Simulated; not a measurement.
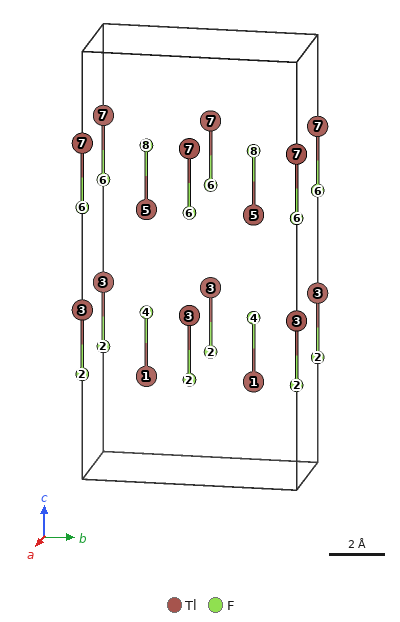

Fig. 1: The structure as given in the input (ball-and-stick view of the 1 × 2 repeat of the cell, with the vacuum cut short, seen slightly off an axis; atoms are numbered from 1 in the order of the input). Near neighbours in the crystal (not all of them lie inside the picture): Tl has 1 F at 2.45 Å; F has 1 Tl at 2.45 Å.

## Single-point calculation of TlF

TlF (slab, 8 atoms in the cell), computed with DFT, PBE, plane waves, PAW, no spin polarisation.

The structure derives from an entry of the Crystallography Open Database. Figures and captions count atoms from 1; the log counts them from 0 in places.

## The program's output
```
Engine: dft, aarch64-unknown-linux-gnu
Pseudopotentials: kind: paw
Pseudopotential: Tl, paw, valence charge 13, recommended cutoff 420 eV (normal), Tl.paw
Pseudopotential: F, paw, valence charge 7, recommended cutoff 420 eV (normal), F.paw
Functional definition: PBE
  parameter kappa = 0.804
  parameter beta = 0.06672455060314922
  exchange = pbe_x(kappa = kappa, mu = beta*pi^2/3)
  correlation = pbe_c(beta = beta)
Crystal: 8 atoms, lattice volume = 380.567 Å³
Basis set: ecut = 420 eV, 7471 PW (Γ), exchange–correlation on 54×54×320 points (8 copies of the dense FFT grid, shifted against one another)
Bands: 48, of which v1, the nominal top of the filled ones, is band 40 counted from 1 (39 counted from 0)
Symmetry: 8 space group operations
k-points: 15 of 81
Non-local potential: Tl, projectors of the file, l = 0: 2, l = 1: 2, l = 2: 2, l = 3: 1
Non-local potential: F, projectors of the file, l = 0: 2, l = 1: 2, l = 2: 1
PAW form: soft (Blöchl's): semilocal exchange-correlation on the pseudo side does not see the compensation charge
PAW one-centre angular grid: Tl, 590 points (default); XC on 64 Gauss nodes
PAW one-centre angular grid: F, 110 points (default); XC on 64 Gauss nodes
Initial density: superposition of atomic densities (neutral atoms: chi_scale 0, normalization atom), corrected by the library's trained network
Initial wavefunctions: pseudopotential atomic-orbital guess
Functional: x = pbe(κ = 0.804, μ = 0.2195149727645171), c = pbe(β = 0.06672455060314922)
SCF iter   1: F=—  HF=-49012.682598 eV  |F-HF|=—  |Δ(HF+E_count)|=         —  Δρ=1.01e-3  dr2=2.06e-2  ethr=1.77e-3  p=-0.000 e·Å  D=-6.47e-7 V/Å  ΔV_dip=0.00 eV  dr2_dipole=2.77e-11  V_vac-E_F(+/−)=3.83/3.83 eV  ⟨swp⟩=5.5  Hψ=2423  notcnv=0
efield: sawtooth ramp at fractional position 0.9800 (placed from the atoms, in the widest stretch of the axis that holds none; the zero of the levels goes with the place), width 0.0400; the density the first Hamiltonian is built on has a dipole p = -0.000 e·Å; the dipole correction subtracts the counter field D = -6.47e-7 V/Å, which shifts the + side's vacuum level by +0.00 eV against the − side's; the planar-averaged density in the ramp window peaks in size at 2.0e-5 e/Å³
preconditioner: auto → Resta (q_TF=auto, 2.104 Å⁻¹)  ε∞=2.9  [insulator: Δε(μ)=3.401 eV  Ē_g=12.484 eV  σ=0.050 eV  W_gap=1.00  n_scr=58 (ndim 8)  ℏωp=17.0 eV  f_vac=0.479  D(μ)=0.00/eV (n_scr^D=0)  ε∞_Penn≈2.9  vacuum switching on, ρ_ref=1.1e-2 e/Å³]
SCF iter   2: F=—  HF=-49012.681210 eV  |F-HF|=—  |Δ(HF+E_count)|=   1.39e-3  Δρ=6.13e-4  dr2=1.70e-3  ethr=2.58e-5  p=0.000 e·Å  D=2.86e-6 V/Å  ΔV_dip=-0.00 eV  dr2_dipole=5.07e-11  V_vac-E_F(+/−)=4.01/4.01 eV  ⟨swp⟩=2.9  Hψ=1571  notcnv=0  defer=29
SCF iter   3: F=—  HF=-49012.681209 eV  |F-HF|=—  |Δ(HF+E_count)|=   1.06e-6  Δρ=3.33e-4  dr2=5.92e-4  ethr=2.13e-6  p=0.000 e·Å  D=1.94e-6 V/Å  ΔV_dip=-0.00 eV  dr2_dipole=1.52e-11  V_vac-E_F(+/−)=4.04/4.04 eV  ⟨swp⟩=2.0  Hψ=1259  notcnv=0  defer=29
SCF iter   4: F=—  HF=-49012.681261 eV  |F-HF|=—  |Δ(HF+E_count)|=   5.25e-5  Δρ=1.85e-4  dr2=1.18e-4  ethr=7.41e-7  p=0.000 e·Å  D=1.38e-6 V/Å  ΔV_dip=-0.00 eV  dr2_dipole=2.47e-13  V_vac-E_F(+/−)=4.08/4.08 eV  ⟨swp⟩=2.0  Hψ=1236  notcnv=0  defer=29
SCF iter   5: F=—  HF=-49012.681269 eV  |F-HF|=—  |Δ(HF+E_count)|=   7.91e-6  Δρ=4.49e-5  dr2=6.78e-6  ethr=1.47e-7  p=0.000 e·Å  D=1.20e-6 V/Å  ΔV_dip=-0.00 eV  dr2_dipole=1.73e-14  V_vac-E_F(+/−)=4.09/4.09 eV  ⟨swp⟩=2.1  Hψ=1167  notcnv=0  defer=29
SCF iter   6: F=—  HF=-49012.681702 eV  |F-HF|=—  |Δ(HF+E_count)|=   4.32e-4  Δρ=3.10e-5  dr2=2.61e-6  ethr=8.48e-9  p=0.000 e·Å  D=9.60e-7 V/Å  ΔV_dip=-0.00 eV  dr2_dipole=3.80e-12  V_vac-E_F(+/−)=4.09/4.09 eV  ⟨swp⟩=2.0  Hψ=1295  notcnv=0  defer=33
iter 7 met the thresholds in force, and the SCF goes on: an eigenvalue changes by 24.82 meV, over its tolerance of 10.00 meV (output.eigenvalues, Limitations)
SCF iter   7: F=-49012.681701 eV  HF=-49012.681701 eV  |F-HF|=1.64e-7  |Δ(HF+E_count)|=   4.06e-7  Δρ=6.27e-6  dr2=9.12e-8  ethr=1.25e-10  p=0.000 e·Å  D=1.23e-6 V/Å  ΔV_dip=-0.00 eV  dr2_dipole=1.05e-12  V_vac-E_F(+/−)=4.09/4.09 eV  ⟨swp⟩=9.2  Hψ=3541  notcnv=0
SCF iter   8: F=-49012.681701 eV  HF=-49012.681701 eV  |F-HF|=5.76e-9  |Δ(HF+E_count)|=   1.91e-7  Δρ=1.24e-6  dr2=4.36e-9  ethr=1.14e-10  p=0.000 e·Å  D=9.34e-7 V/Å  ΔV_dip=-0.00 eV  dr2_dipole=1.63e-13  V_vac-E_F(+/−)=4.09/4.09 eV  ⟨swp⟩=5.1  Hψ=2700  notcnv=0
SCF 1 converged in 8 iterations: F = -49012.681701 eV  dr2 = 4.36e-9
  greatest PAW one-centre occupation: 0.969 electrons in one spin orbital (limit 2), on the Tl atom at site 6 (counted from 0), in its partial waves of l = 2
```

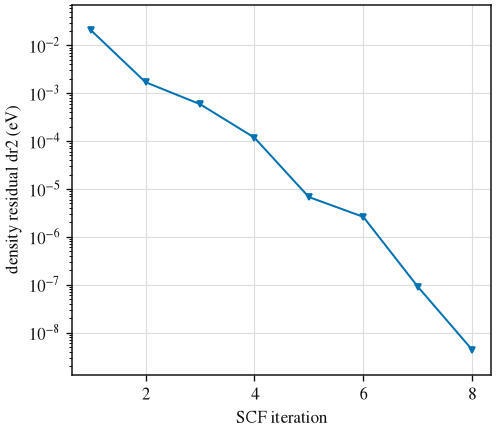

Fig. 2: Convergence of the self-consistent field: density residual dr2 against the SCF iteration. The residual falls at every step.

```
SCF converged after 8 iterations
an eigenvalue changed by more than its tolerance at an iteration that met the thresholds in force, so the SCF went on 1 time: the last check found none over its tolerance
Free energy (F): -49012.681701 eV
Harris-Foulkes:  -49012.681701 eV  (|F-HF|=5.76e-9)
Internal energy: -49012.681701 eV  (E = F + TS)
E sigma→0 (E₀):  -49012.681701 eV
Fermi energy:    0.661389 eV
Dipole field:    D = 0.000001 V/Å  (p = 0.000003 e·Å, saw-weighted, corrected)
Work function:   Φ+ = 4.0917 eV   Φ− = 4.0918 eV
Levels:          The Fermi level and band energies are counted from a zero that moves with the ramp; work functions are not
--- Per-component energies (eV) ---
  E_band       = -653.008908
  E_kinetic    = 2148.102872
  E_local      = -40732.740158  (includes V_loc(G=0)·N_el)
  E_nonlocal   = 1565.173121
  E_hartree    = 19342.038356
  E_xc         = -1242.237841
  E_vxc        = -975.700776  (∫ρ·V_xc dr)
  E_paw        = -41450.083011  (= ΣΔE_a)
  E_vpaw       = -1341.929134  (= ΣTr[D̂ρ^β])
  E_aug_tail   = 0.008326  (compensation charges beyond the density's cutoff)
  E_efield     = 0.000000  (sawtooth field / dipole correction)
  E_vefield    = -0.000000  (∫n·V_field dr)
  E_ewald      = 11357.056633
  E_smearing   = -0.000000  (= −TS)
  E_closure    = 0.000000  (closes the sum)
  Σ components = -49012.681701   (vs F -49012.681701, Δ=0.00e0)
--- Forces (eV/Å), atoms counted from 1 ---
  atom   1  Tl    -0.00000000     0.00000000     0.00101880
  atom   2  F      0.00000000     0.00000000    -0.00063535
  atom   3  Tl     0.00000000     0.00000000    -0.00184899
  atom   4  F      0.00000000     0.00000000    -0.00028908
  atom   5  Tl     0.00000000     0.00000000     0.00170151
  atom   6  F      0.00000000     0.00000000     0.00029579
  atom   7  Tl     0.00000000     0.00000000    -0.00089337
  atom   8  F      0.00000000     0.00000000     0.00065103
  max |Σ_I F_I| component: 3.42e-7 eV/Å
--- Band table (eV; the first three rows and the last of 15) ---
  k-point 0: bands = ["-21.2163", "-21.2152", "-21.0979", "-21.0977", "-9.9075", "-9.9003", "-9.8729", "-9.8680", "-9.8307", "-9.8199", "-9.7867", "-9.7867", "-9.7726", "-9.7726", "-9.7257", "-9.7211", "-9.7027", "-9.7027", "-9.7016", "-9.6987", "-9.6980", "-9.6959", "-9.6874", "-9.6874", "-5.0775", "-4.7337", "-4.6481", "-4.4484", "-3.0850", "-2.9345", "-2.9345", "-2.9213", "-2.9213", "-2.7183", "-2.5358", "-2.5358", "-2.5314", "-2.5314", "-1.5301", "-1.4004", "3.2117", "3.4103", "3.7382", "5.0046", "5.5022", "6.7315", "6.7573", "6.7573"]
  k-point 1: bands = ["-21.2109", "-21.2098", "-21.0988", "-21.0986", "-9.8970", "-9.8904", "-9.8646", "-9.8597", "-9.8257", "-9.8143", "-9.7885", "-9.7861", "-9.7757", "-9.7753", "-9.7352", "-9.7350", "-9.7092", "-9.7047", "-9.7045", "-9.7039", "-9.6992", "-9.6977", "-9.6946", "-9.6867", "-5.0763", "-4.7659", "-4.7004", "-4.5251", "-3.0561", "-2.8947", "-2.8896", "-2.8827", "-2.8744", "-2.7261", "-2.5179", "-2.5142", "-2.4109", "-2.3525", "-1.5055", "-1.3664", "3.3053", "3.4825", "3.7974", "5.0966", "5.3248", "6.0597", "6.2559", "6.4543"]
  k-point 2: bands = ["-21.1961", "-21.1952", "-21.1022", "-21.1020", "-9.8745", "-9.8698", "-9.8536", "-9.8488", "-9.8072", "-9.7923", "-9.7880", "-9.7873", "-9.7870", "-9.7788", "-9.7631", "-9.7581", "-9.7234", "-9.7179", "-9.7177", "-9.7124", "-9.7042", "-9.7014", "-9.6959", "-9.6893", "-5.0729", "-4.8435", "-4.8125", "-4.6874", "-2.9665", "-2.7893", "-2.7828", "-2.7797", "-2.7603", "-2.6895", "-2.4771", "-2.4749", "-2.0989", "-1.9529", "-1.4200", "-1.2626", "3.5242", "3.5394", "3.8335", "4.4562", "4.8729", "5.1566", "5.2942", "5.8592"]
  k-point 14: bands = ["-21.1513", "-21.1512", "-21.1140", "-21.1139", "-9.8550", "-9.8545", "-9.8359", "-9.8328", "-9.7777", "-9.7721", "-9.7605", "-9.7580", "-9.7320", "-9.7301", "-9.7073", "-9.7052", "-9.6963", "-9.6961", "-9.6932", "-9.6905", "-9.6899", "-9.6894", "-9.6818", "-9.6771", "-4.0541", "-4.0187", "-3.9964", "-3.9042", "-3.4988", "-3.4623", "-3.2863", "-3.2855", "-2.7956", "-2.7754", "-2.7096", "-2.6966", "-1.7730", "-1.7100", "-1.5609", "-1.5184", "3.5359", "3.6316", "4.1743", "4.1755", "4.2841", "4.3169", "4.8161", "5.0789"]
```

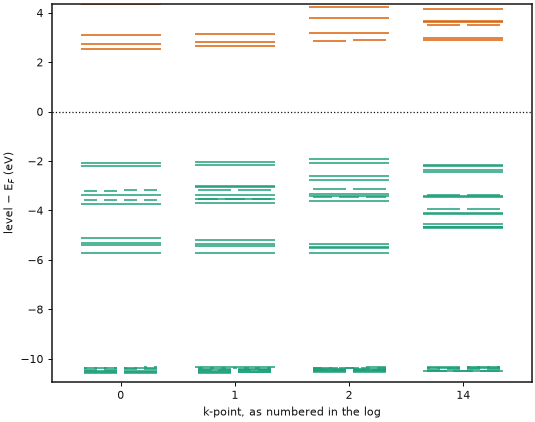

Fig. 3: Kohn–Sham levels near the Fermi level (dotted) at the few k-points that the log prints; levels within 0.02 eV of each other stand side by side. Among these points the highest filled and lowest empty levels are 4.47 eV apart; the gap on the full mesh, 3.44 eV, has an edge at a point that isn't printed.

The run was set up as follows.

## Input file
```yaml
crystal:
  lattice:
    - [4.0211447155, 0.0, 0.0]
    - [0.0, 4.0211447155, 0.0]
    - [0.0, 0.0, 23.5359560127]
  atoms:
    - { symbol: Tl, position: [0.5, 0.5, 0.3020297102] }
    - { symbol: F, position: [0.0, 0.0, 0.3235956689] }
    - { symbol: Tl, position: [0.0, 0.0, 0.4276042941] }
    - { symbol: F, position: [0.5, 0.5, 0.4059582282] }
    - { symbol: Tl, position: [0.5, 0.5, 0.5723970846] }
    - { symbol: F, position: [0.0, 0.0, 0.594040971] }
    - { symbol: Tl, position: [0.0, 0.0, 0.6979689891] }
    - { symbol: F, position: [0.5, 0.5, 0.676405054] }
basis:
  ecutwfc: 420
kpoints:
  mp_grid: { grid: [9, 9, 1] }
hamiltonian:
  xc: pbe
scf:
  occupations: { method: gaussian, width: 0.05 }
output:
  forces: true
  eigenvalues: true
efield:
  axis: 3
  dipole_correction: true
  ramp_width: 0.04
```

Launched with:
```bash
dft run input.yaml --threads 2 --pin off --max-ram 5632MiB --backend cpu --events-out ev --progress --plain --runs-dir out
```

## Results in brief

- outcome: converged
- electrons treated: 80
- free energy: −49012.6817 eV
- Fermi energy: 0.661 eV
- gap on the k-point mesh: 3.44 eV
- largest force (length of the vector): 0.002 eV/Å
- hardware: 2 threads of Arm Neoverse V2, 24 GiB of memory available, shared host
- wall time: 14 s (CPU time 29 s)
- peak memory: 0.61 GiB

Settings chosen away from the usual ones: kpoints.mp_grid.grid set to [9, 9, 1] (from [7, 7, 1]). Spin–orbit coupling is left out, which matters for Tl.
